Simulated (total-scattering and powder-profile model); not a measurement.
# Lines and peaks in the powder pattern of Ru₇B₃

Ru₇B₃, hexagonal, space group P6₃mc (No. 186), with a = 7.467 Å and c = 4.710 Å. The scan is simulated, not measured: kinematic lines for neutrons of 1.909 Å (nuclear scattering alone), an instrument's peak width, crystallites of 25 nm and a microstrain of 0.1 %, a background and counting noise; each point is the mean of two steps.

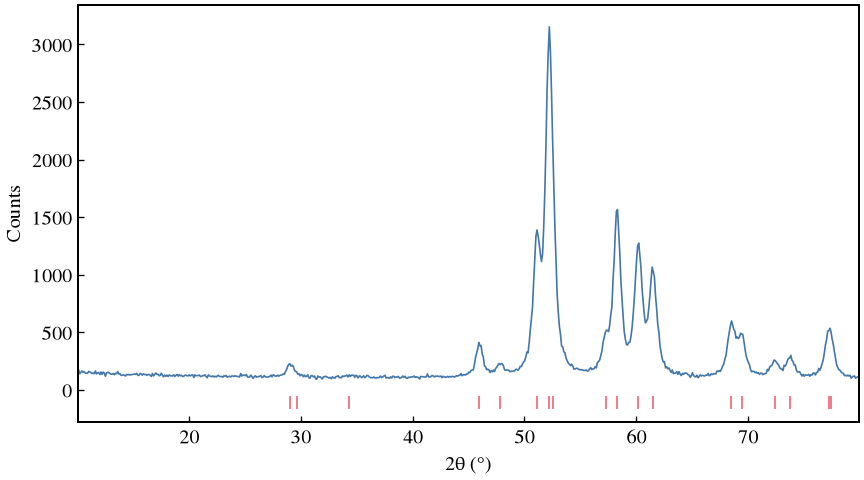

The ticks mark the lines that reach 0.4 % of the strongest. Of the 15 that reach 3 % of the strongest, 13 form maxima of their own and two merge with neighbours. The highest peak, at 52.23°, is (211) with d = 2.169 Å. Between the peaks the scan holds about 110 counts, which scatter by about 7 by chance, so lines under some 0.7 % of the highest peak are lost in noise.
